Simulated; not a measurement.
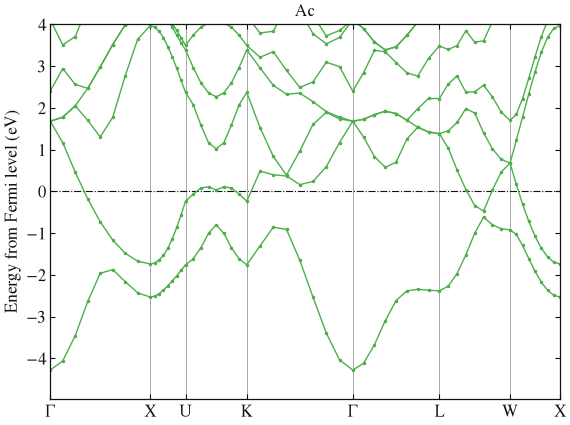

Band structure. Energies are counted from the Fermi level. The path runs straight from each named point to the next.

### What lattice type does the k path imply?

A face-centred cubic lattice: the path Γ–X–U–K–Γ–L–W–X runs through the special points of its Brillouin zone.

Calculation on Ac, space group Fm-3m (No. 225), 1 atom in the cell; a = 3.76 Å, b = 3.76 Å, c = 3.76 Å, α = 60.00°, β = 60.00°, γ = 60.00°.

Computed with an electronic-structure code: DFT, PBE, all-electron PAW with datasets made for the crystal, scalar-relativistic, no spin polarisation, 13×13×13 k mesh, Fermi-Dirac smearing of 0.05 eV.

### Metal, semiconductor or insulator?

A metal: 1 band crosses the Fermi level along this path.

### On which lines of the path do bands cross the Fermi level?

Bands cross the Fermi level on Γ–X, U–K, K–Γ, L–W and W–X, and not on X–U and Γ–L.

### Which levels at Γ lie nearest to the Fermi level?

At Γ the nearest levels lie 4.28 eV below and 1.68 eV above the Fermi level.

The cell is at 6 GPa in this functional. Spin-orbit coupling is left out, which matters for Ac.

Time and hardware: the run behind this needed 11 s (wall time) on one thread (processor not recorded). The program was a development build.
